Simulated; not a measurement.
**Single-point calculation of Ga₃As₃CO**

System: Ga₃As₃CO (slab, 8 atoms in the cell).
Method: DFT PBE+D3(BJ), scalar-relativistic, plane waves, PAW, PAW set soft_1, no spin polarisation.

The structure derives from an entry of the Crystallography Open Database. Figures and captions count atoms from 1; the log counts them from 0 in places.

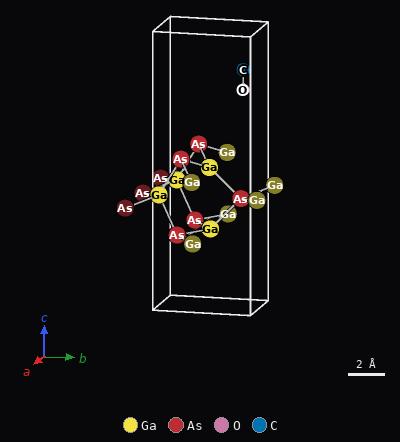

*The structure as given in the input (ball-and-stick view of the cell of the calculation, with the vacuum cut short, seen slightly off an axis; neighbours outside the cell are drawn fainter).*

**The input**
```yaml
crystal:
  lattice:
    - [4.0137031122, 0.0, 0.0]
    - [0.0, 5.6762333766, 0.0]
    - [0.0, 0.0, 23.3352699183]
  atoms:
    - { symbol: Ga, position: [0.5, 0.5, 0.1714143446] }
    - { symbol: As, position: [0.0, 0.25, 0.1714143446] }
    - { symbol: Ga, position: [0.0, 0.065383528, 0.268003505] }
    - { symbol: As, position: [0.5, 0.8102208721, 0.2504948971] }
    - { symbol: Ga, position: [0.5, 0.4894639658, 0.322854636] }
    - { symbol: As, position: [0.0, 0.2887573246, 0.3593388869] }
    - { symbol: O, position: [0.25, 0.7887573246, 0.5093264385] }
    - { symbol: C, position: [0.25, 0.7887573246, 0.5586080626] }
basis:
  ecutwfc: 420
kpoints:
  mp_grid: { grid: [7, 5, 1] }
hamiltonian:
  xc: pbe
  pseudopotentials: { kind: paw, paw: { folder: soft_1 } }
  dispersion: d3bj
scf:
  occupations: { method: gaussian, width: 0.05 }
output:
  forces: true
  eigenvalues: true
  write_density: true
  write_potential: true
  elf: true
  volumetric_format: npy
efield:
  axis: 3
  dipole_correction: true
  ramp_width: 0.04
```

Launched with:
```bash
dft run input.yaml --threads 2 --pin off --max-ram 6144MiB --backend cpu --events-out ev --progress --plain --runs-dir out
```

**Output**
```
Engine: dft, aarch64-unknown-linux-gnu
Pseudopotentials: kind: paw
Pseudopotential: Ga, paw, valence charge 13, recommended cutoff 420 eV (normal), [file]
Pseudopotential: As, paw, valence charge 15, recommended cutoff 420 eV (normal), [file]
Pseudopotential: O, paw, valence charge 6, recommended cutoff 420 eV (normal), [file]
Pseudopotential: C, paw, valence charge 4, recommended cutoff 420 eV (normal), [file]
Functional definition: PBE
  parameter kappa = 0.804
  parameter beta = 0.06672455060314922
  exchange = pbe_x(kappa = kappa, mu = beta*pi^2/3)
  correlation = pbe_c(beta = beta)
Crystal: 8 atoms, lattice volume = 531.641 Å³
Basis set: ecut = 420 eV, 10439 PW (Γ), exchange–correlation on 54×80×320 points (8 copies of the dense FFT grid, shifted against one another)
Bands: 57, of which v1, the nominal top of the filled ones, is band 47 counted from 1 (46 counted from 0)
Symmetry: 1 space group operations
Space group: P1 (ITA 1), of the structure as read, at distance tolerance 8.1e-5 Å
k-points: 18 of 35 (time reversal used)
Non-local potential: Ga, projectors of the file, l = 0: 2, l = 1: 2, l = 2: 3, l = 3: 1
Non-local potential: As, projectors of the file, l = 0: 2, l = 1: 2, l = 2: 3, l = 3: 1
Non-local potential: O, projectors of the file, l = 0: 2, l = 1: 2, l = 2: 1
Non-local potential: C, projectors of the file, l = 0: 2, l = 1: 2, l = 2: 1
PAW form: soft (Blöchl's): semilocal exchange-correlation on the pseudo side does not see the compensation charge
PAW one-centre angular grid: Ga, 590 points (default); XC on 64 Gauss nodes
PAW one-centre angular grid: As, 590 points (default); XC on 64 Gauss nodes
PAW one-centre angular grid: O, 110 points (default); XC on 64 Gauss nodes
PAW one-centre angular grid: C, 110 points (default); XC on 64 Gauss nodes
Initial wavefunctions: pseudopotential atomic-orbital guess
Functional: x = pbe(κ = 0.804, μ = 0.2195149727645171), c = pbe(β = 0.06672455060314922)
SCF iter   1: F=—  HF=-26736.953100 eV  |F-HF|=—  |Δ(HF+E_count)|=         —  Δρ=3.23e-2  dr2=5.58e0  ethr=3.10e-3  p=-0.000 e·Å  D=-1.38e-6 V/Å  ΔV_dip=0.00 eV  dr2_dipole=3.50e-3  V_vac-E_F(+/−)=5.72/5.72 eV  ⟨swp⟩=7.4  Hψ=4358  notcnv=0
efield: sawtooth ramp at fractional position 0.8450 (placed from the atoms, in the widest stretch of the axis that holds none; the zero of the levels goes with the place), width 0.0400; the density the first Hamiltonian is built on has a dipole p = -0.000 e·Å; the dipole correction subtracts the counter field D = -1.38e-6 V/Å, which shifts the + side's vacuum level by +0.00 eV against the − side's; the planar-averaged density in the ramp window peaks in size at 2.0e-6 e/Å³
preconditioner: auto → Resta (q_TF=auto, 2.044 Å⁻¹)  ε∞=2.0  [insulator: Δε(μ)=1.127 eV  Ē_g=12.763 eV  σ=0.050 eV  W_gap=1.00  n_scr=78 (ndim 8)  ℏωp=12.7 eV  f_vac=0.603  D(μ)=0.00/eV (n_scr^D=0)  ε∞_Penn≈2.0  vacuum switching on, ρ_ref=1.2e-2 e/Å³]
SCF iter   2: F=—  HF=-26735.671380 eV  |F-HF|=—  |Δ(HF+E_count)|=    1.28e0  Δρ=1.77e-2  dr2=1.34e0  ethr=3.10e-3  p=-0.033 e·Å  D=-1.11e-2 V/Å  ΔV_dip=0.26 eV  dr2_dipole=1.90e-3  V_vac-E_F(+/−)=4.98/4.72 eV  ⟨swp⟩=3.0  Hψ=2020  notcnv=0  defer=52
SCF iter   3: F=—  HF=-26735.551797 eV  |F-HF|=—  |Δ(HF+E_count)|=   1.20e-1  Δρ=1.13e-2  dr2=8.87e-1  ethr=1.43e-3  p=-0.043 e·Å  D=-1.46e-2 V/Å  ΔV_dip=0.34 eV  dr2_dipole=2.82e-2  V_vac-E_F(+/−)=5.20/4.86 eV  ⟨swp⟩=3.0  Hψ=1974  notcnv=0  defer=56
SCF iter   4: F=—  HF=-26735.423255 eV  |F-HF|=—  |Δ(HF+E_count)|=   1.29e-1  Δρ=3.00e-3  dr2=1.60e-1  ethr=9.43e-4  p=-0.113 e·Å  D=-3.85e-2 V/Å  ΔV_dip=0.90 eV  dr2_dipole=4.52e-2  V_vac-E_F(+/−)=5.26/4.36 eV  ⟨swp⟩=3.0  Hψ=1996  notcnv=0  defer=52
SCF iter   5: F=—  HF=-26735.410990 eV  |F-HF|=—  |Δ(HF+E_count)|=   1.23e-2  Δρ=2.06e-3  dr2=4.87e-2  ethr=1.70e-4  p=-0.035 e·Å  D=-1.18e-2 V/Å  ΔV_dip=0.28 eV  dr2_dipole=1.44e-2  V_vac-E_F(+/−)=4.84/4.57 eV  ⟨swp⟩=3.4  Hψ=1319  notcnv=0  defer=52
SCF iter   6: F=—  HF=-26735.405961 eV  |F-HF|=—  |Δ(HF+E_count)|=   5.03e-3  Δρ=7.93e-4  dr2=4.18e-3  ethr=5.18e-5  p=-0.059 e·Å  D=-1.99e-2 V/Å  ΔV_dip=0.47 eV  dr2_dipole=6.38e-4  V_vac-E_F(+/−)=4.94/4.47 eV  ⟨swp⟩=2.1  Hψ=1525  notcnv=0  defer=52
SCF iter   7: F=—  HF=-26735.406117 eV  |F-HF|=—  |Δ(HF+E_count)|=   1.55e-4  Δρ=2.44e-4  dr2=3.10e-4  ethr=4.44e-6  p=-0.063 e·Å  D=-2.15e-2 V/Å  ΔV_dip=0.50 eV  dr2_dipole=3.72e-5  V_vac-E_F(+/−)=4.94/4.44 eV  ⟨swp⟩=2.4  Hψ=1252  notcnv=0  defer=52
SCF iter   8: F=—  HF=-26735.406259 eV  |F-HF|=—  |Δ(HF+E_count)|=   1.42e-4  Δρ=7.32e-5  dr2=2.19e-5  ethr=3.30e-7  p=-0.065 e·Å  D=-2.21e-2 V/Å  ΔV_dip=0.52 eV  dr2_dipole=1.63e-7  V_vac-E_F(+/−)=4.95/4.43 eV  ⟨swp⟩=2.0  Hψ=1548  notcnv=0  defer=52
SCF iter   9: F=—  HF=-26735.406336 eV  |F-HF|=—  |Δ(HF+E_count)|=   7.64e-5  Δρ=2.09e-5  dr2=2.15e-6  ethr=2.33e-8  p=-0.065 e·Å  D=-2.22e-2 V/Å  ΔV_dip=0.52 eV  dr2_dipole=4.96e-9  V_vac-E_F(+/−)=4.95/4.43 eV  ⟨swp⟩=2.0  Hψ=1530  notcnv=0  defer=52
SCF iter  10: F=—  HF=-26735.406337 eV  |F-HF|=—  |Δ(HF+E_count)|=   1.55e-6  Δρ=6.90e-6  dr2=2.14e-7  ethr=2.29e-9  p=-0.065 e·Å  D=-2.22e-2 V/Å  ΔV_dip=0.52 eV  dr2_dipole=1.95e-9  V_vac-E_F(+/−)=4.95/4.43 eV  ⟨swp⟩=2.0  Hψ=1548  notcnv=0  defer=52
SCF iter  11: F=-26735.406337 eV  HF=-26735.406337 eV  |F-HF|=6.14e-8  |Δ(HF+E_count)|=   1.29e-7  Δρ=2.30e-6  dr2=6.01e-8  ethr=1.06e-10  p=-0.065 e·Å  D=-2.22e-2 V/Å  ΔV_dip=0.52 eV  dr2_dipole=5.16e-12  V_vac-E_F(+/−)=4.95/4.43 eV  ⟨swp⟩=18.3  Hψ=8124  notcnv=0
SCF 1 converged in 11 iterations: F = -26735.406337 eV  dr2 = 6.01e-8
  greatest PAW one-centre occupation: 0.999 electrons in one spin orbital (limit 2), on the As atom at site 5 (counted from 0), in its partial waves of l = 2
```

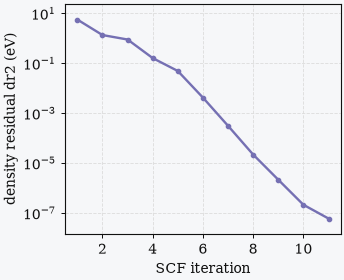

*Convergence of the self-consistent field: density residual dr2 against the SCF iteration.*

The residual falls at every step.

```
WARN: The output density's exchange-correlation potential varies sharply where the density is thin. Do not read a vacuum level from v_tot or v_xc, or from such a field of the output density. On a cell that repeats whose density bears no net charge and no dipole along the vacuum's axis use v_es (v_loc + v_h of the components); under efield.dipole_correction with no amplitude use v_es + v_field, which holds any external_charges[].barrier, or the levels of the report's work_function block, which leave it out; under a non-zero efield.amplitude the vacuum is tilted and has no level; on a cell that repeats and bears such a dipole with no correction it is tilted too, and efield.dipole_correction with no amplitude gives each side of its ramp a level where efield: is served; in a cell that repeats whose density bears a net charge (total_charge, or a fill off its count) it is curved and has none; of a slab under crystal.periodic whose density bears no net charge use v_es, which has a level on each side, short of where the two are joined; of another it falls or rises all the way out and has none; of a slab beside external_charges read slab_vacuum_level instead, which it has where they leave it neutral. The grid or the basis barely resolves most such structure, and the values can differ between equally converged runs; as a rule a tighter scf.convergence.dr2_threshold does not remove it. Where the density itself ripples (under the LDA too) a higher basis.ecutwfc lessens it. The files hold the spikes' plane waves up to the density's cutoff. Files: v_tot_of_output_density and the like, and their columns of v_z.tsv (output.write_potential); v_xc_of_output_density and the like, and their columns of v_comp_z.tsv (output.write_potential_components). Measured: with its Gaussian average of σ = 0.25 Å subtracted twice, the exchange-correlation potential is over 0.1 eV at 3006 of the grid points where the equally averaged density (valence and model cores) is under 1e-3 e/Å³, and 1.31 eV at the most among them, at an averaged density of 8.9e-4 e/Å³. The input density's (outcome.potential() and, of a run that writes arrays, v_tot and v_xc) is over 0.1 eV, so measured, at 3008 points of its own thin density, 1.31 eV at the most. See output.write_potential in the manual, Limitations
SCF converged after 11 iterations
Free energy (F): -26735.406337 eV
Harris-Foulkes:  -26735.406337 eV  (|F-HF|=6.14e-8)
Internal energy: -26735.406337 eV  (E = F + TS)
E sigma→0 (E₀):  -26735.406337 eV
Fermi energy:    -1.024606 eV
Dipole field:    D = -0.022214 V/Å  (p = -0.065265 e·Å, saw-weighted, corrected)
Work function:   Φ+ = 4.9472 eV   Φ− = 4.4288 eV
Levels:          The Fermi level and band energies are counted from a zero that moves with the ramp; work functions are not
--- Per-component energies (eV) ---
  E_band       = -1823.017877
  E_kinetic    = 864.245321
  E_local      = -71035.448340  (includes V_loc(G=0)·N_el)
  E_nonlocal   = -1385.187266
  E_hartree    = 35928.641851
  E_xc         = -511.725324
  E_vxc        = -526.742277  (∫ρ·V_xc dr)
  E_paw        = -12268.598231  (= ΣΔE_a)
  E_vpaw       = -1593.350924  (= ΣTr[D̂ρ^β])
  E_aug_tail   = 0.000106  (compensation charges beyond the density's cutoff)
  E_efield     = 0.000725  (sawtooth field / dipole correction)
  E_vefield    = -3.830531  (∫n·V_field dr)
  E_ewald      = 21673.911736
  E_disp       = -1.246917  (pairwise vdW)
  E_smearing   = -0.000000  (= −TS)
  E_closure    = -0.000000  (closes the sum)
  Σ components = -26735.406337   (vs F -26735.406337, Δ=0.00e0)
--- Forces (eV/Å), atoms counted from 1 ---
  atom   1  Ga    -0.00003657    -0.32119807     1.04299304
  atom   2  As     0.00003701     0.32948601    -1.04627921
  atom   3  Ga    -0.00040322    -0.00652127     0.01459095
  atom   4  As    -0.00011214     0.00049392    -0.00626813
  atom   5  Ga    -0.00060827     0.00382218     0.01639573
  atom   6  As     0.00045345    -0.00290633     0.01647626
  atom   7  O      0.00194554    -0.00544510     1.50996171
  atom   8  C     -0.00128041     0.00227064    -1.54784463
  max |Σ_I F_I| component: 2.57e-5 eV/Å
--- Band table (eV; the first three rows and the last of 18) ---
  k-point 0: bands = ["-36.4648", "-36.4546", "-36.4494", "-36.4354", "-36.4339", "-36.0466", "-36.0377", "-36.0128", "-35.9999", "-35.9907", "-35.9559", "-35.9548", "-35.8785", "-35.8665", "-35.8445", "-25.4802", "-16.1843", "-16.1331", "-16.1166", "-16.0883", "-16.0631", "-16.0517", "-16.0211", "-15.9961", "-15.9867", "-15.9654", "-15.8956", "-15.8427", "-15.8384", "-15.8044", "-15.8023", "-13.1024", "-11.8528", "-11.1727", "-10.6036", "-8.1153", "-7.9976", "-7.3525", "-5.6834", "-5.6088", "-4.7216", "-3.8872", "-3.2007", "-2.5479", "-2.1113", "-2.0876", "-1.2269", "-0.4748", "0.3956", "1.0883", "1.3569", "1.6709", "1.7778", "1.9444", "2.6904", "3.1892", "3.2773"]
  k-point 1: bands = ["-36.4648", "-36.4546", "-36.4494", "-36.4354", "-36.4339", "-36.0466", "-36.0377", "-36.0128", "-35.9999", "-35.9907", "-35.9559", "-35.9548", "-35.8784", "-35.8665", "-35.8445", "-25.4802", "-16.1857", "-16.1328", "-16.1171", "-16.0877", "-16.0629", "-16.0518", "-16.0200", "-15.9956", "-15.9859", "-15.9655", "-15.8978", "-15.8438", "-15.8390", "-15.8039", "-15.8021", "-12.9723", "-11.8420", "-11.4214", "-10.6035", "-8.1195", "-7.9974", "-7.1671", "-5.9376", "-5.6031", "-4.8642", "-3.4266", "-3.0633", "-2.6004", "-2.0959", "-2.0181", "-1.4815", "-0.1915", "0.3818", "0.9953", "1.2818", "1.4934", "1.7785", "1.8129", "2.4911", "3.3291", "3.4912"]
  k-point 2: bands = ["-36.4648", "-36.4546", "-36.4494", "-36.4354", "-36.4339", "-36.0466", "-36.0377", "-36.0128", "-35.9999", "-35.9907", "-35.9558", "-35.9548", "-35.8784", "-35.8665", "-35.8445", "-25.4801", "-16.1880", "-16.1325", "-16.1177", "-16.0868", "-16.0626", "-16.0519", "-16.0181", "-15.9946", "-15.9846", "-15.9657", "-15.9012", "-15.8456", "-15.8399", "-15.8032", "-15.8017", "-12.6143", "-12.0328", "-11.7381", "-10.6032", "-8.1263", "-7.9970", "-6.8386", "-6.3190", "-5.5933", "-5.0111", "-3.0817", "-2.6863", "-2.2781", "-2.1181", "-1.9827", "-1.7514", "-0.4777", "0.3699", "0.8710", "1.1757", "1.6013", "1.7808", "1.9375", "2.5955", "3.5904", "3.7470"]
  k-point 17: bands = ["-36.4646", "-36.4545", "-36.4497", "-36.4343", "-36.4342", "-36.0455", "-36.0379", "-36.0132", "-35.9999", "-35.9904", "-35.9552", "-35.9549", "-35.8784", "-35.8668", "-35.8440", "-25.4716", "-16.1684", "-16.1160", "-16.1107", "-16.0933", "-16.0816", "-16.0807", "-16.0480", "-15.9900", "-15.9883", "-15.9469", "-15.8842", "-15.8599", "-15.8263", "-15.8127", "-15.7955", "-11.8951", "-11.3032", "-10.9755", "-10.5736", "-8.2202", "-8.0895", "-7.3867", "-7.1567", "-6.7489", "-5.4091", "-4.2879", "-3.6256", "-3.4537", "-3.0316", "-2.4243", "-1.7173", "-0.7698", "0.4618", "1.0074", "1.0643", "1.4579", "1.6080", "2.1164", "2.7360", "3.6422", "4.2269"]
```

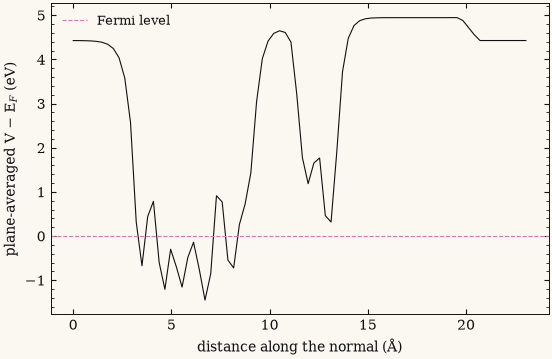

*Plane average of the electrostatic potential energy of an electron across the cell, from the Fermi level.*

The vacuum level lies 4.95 eV above the Fermi level on the upper side and 4.43 eV on the lower.

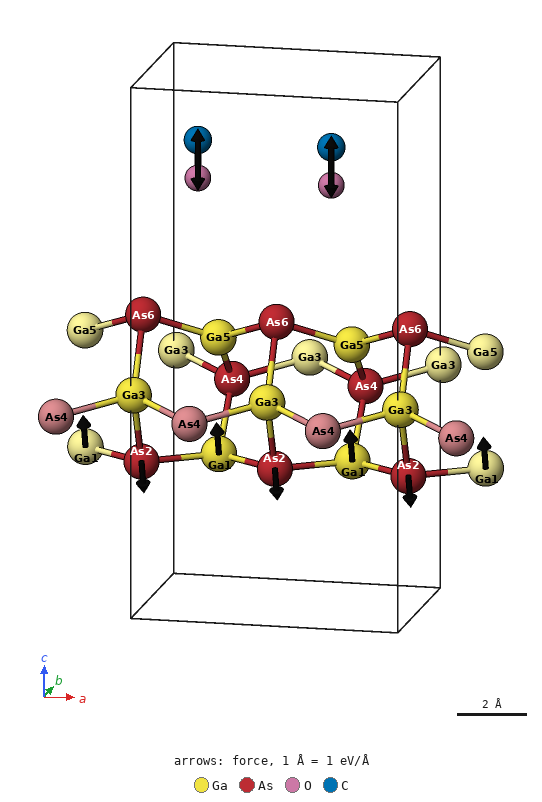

*Forces on the atoms as black arrows (ball-and-stick view of the 2 × 1 repeat of the cell, with the vacuum cut short, seen slightly off an axis; neighbours outside the cell are drawn fainter; atoms are numbered from 1 in the order of the input); the smallest are left out.*

The largest act on C8 (1.55 eV/Å); O7 (1.51 eV/Å); As2 (1.10 eV/Å); Ga1 (1.09 eV/Å). The geometry is not a stationary point of this energy.

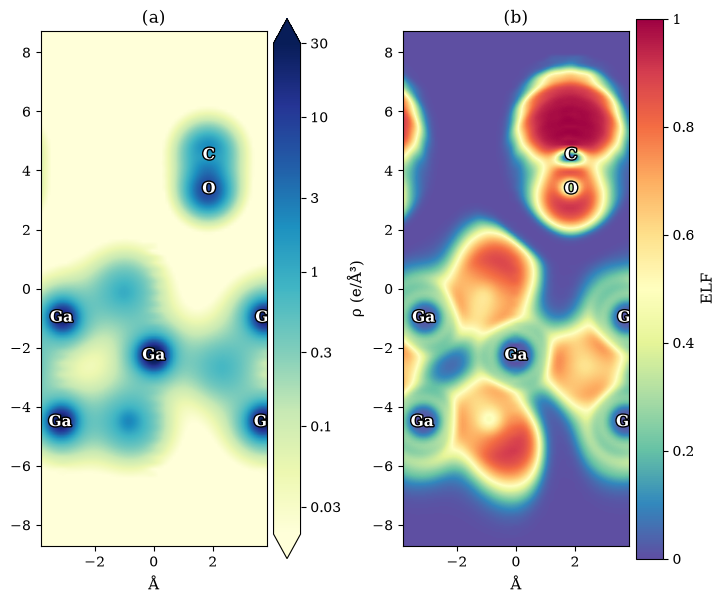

*(a) valence electron density; (b) electron localisation function on the (110) plane of the calculation cell, a cut from vacuum to vacuum.*

C–O (1.15 Å): the density is about 4 e/Å³ at the midpoint; the ELF peaks at about 0.85 between the atoms (inside overlapping PAW spheres, so only a guide) (a multiple bond by its length, whose ELF region spreads away from the axis). The density dies away to nearly zero in the vacuum. The fields are those of the smooth PAW valence density.

**Results in brief**

```json
{"quantity": "outcome", "value": "converged"}
{"quantity": "electrons treated", "value": "94"}
{"quantity": "free energy", "value": "−26735.4063 eV"}
{"quantity": "work function, top face", "value": "4.95 eV"}
{"quantity": "work function, bottom face", "value": "4.43 eV"}
{"quantity": "Fermi energy", "value": "−1.025 eV"}
{"quantity": "gap on the k-point mesh", "value": "0.41 eV"}
{"quantity": "work function (upper face)", "value": "4.95 eV"}
{"quantity": "largest force (length of the vector)", "value": "1.548 eV/Å"}
{"quantity": "hardware", "value": "2 threads of Arm Neoverse V2, 24 GiB of memory available, shared host"}
{"quantity": "wall time", "value": "47 s (CPU time 92 s)"}
{"quantity": "peak memory", "value": "0.91 GiB"}
```

Warnings of the run: the exchange-correlation potential is rough where the density is thin.
